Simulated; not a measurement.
# The band structure of CuCl

Nantokite (CuCl), cubic, space group F4̄3m (No. 216), a = 5.406 Å. These bands were computed with PBEsol (a plane-wave cutoff of 420 eV and 12 × 12 × 12 k-points). Dots are the computed points. Zero is the top of the valence band.

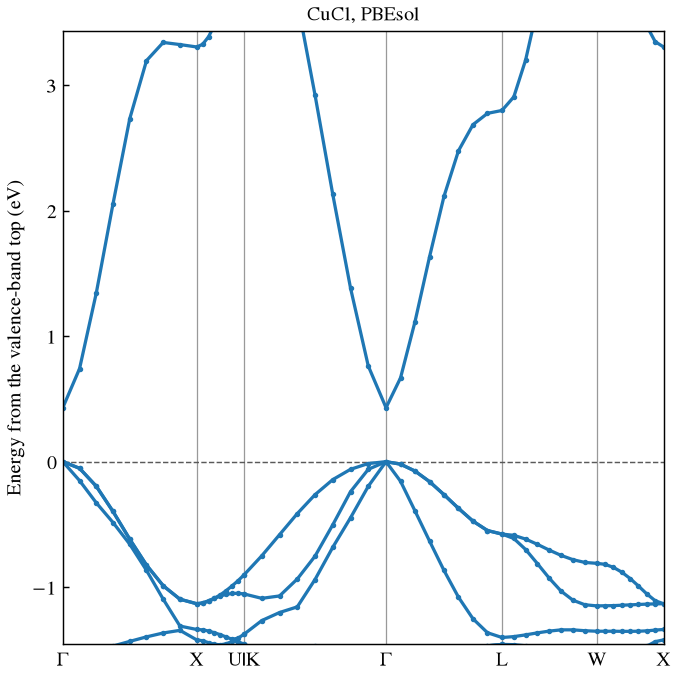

## Questions

1. Where on the path is the highest filled state?
2. Where does the lowest empty state lie?
3. Is the gap on this path direct, and how large is it?

## Answers

1. At Γ.
2. At Γ.
3. Direct, 0.43 eV.

Gaps from PBEsol tend to fall short of measured ones, often by a third or more.

What the underlying runs cost (PBEsol, CuCl, 2 atoms, k-mesh 12×12×12, cutoff 420 eV), all on 4 threads of Arm Neoverse V2, shared host:

| run | dense mesh | wall time |
| --- | --- | --- |
| SCF | – | 1.4 s |
| SCF, dense-mesh levels and bands, from a saved state | 18×18×18 | 3.6 s |
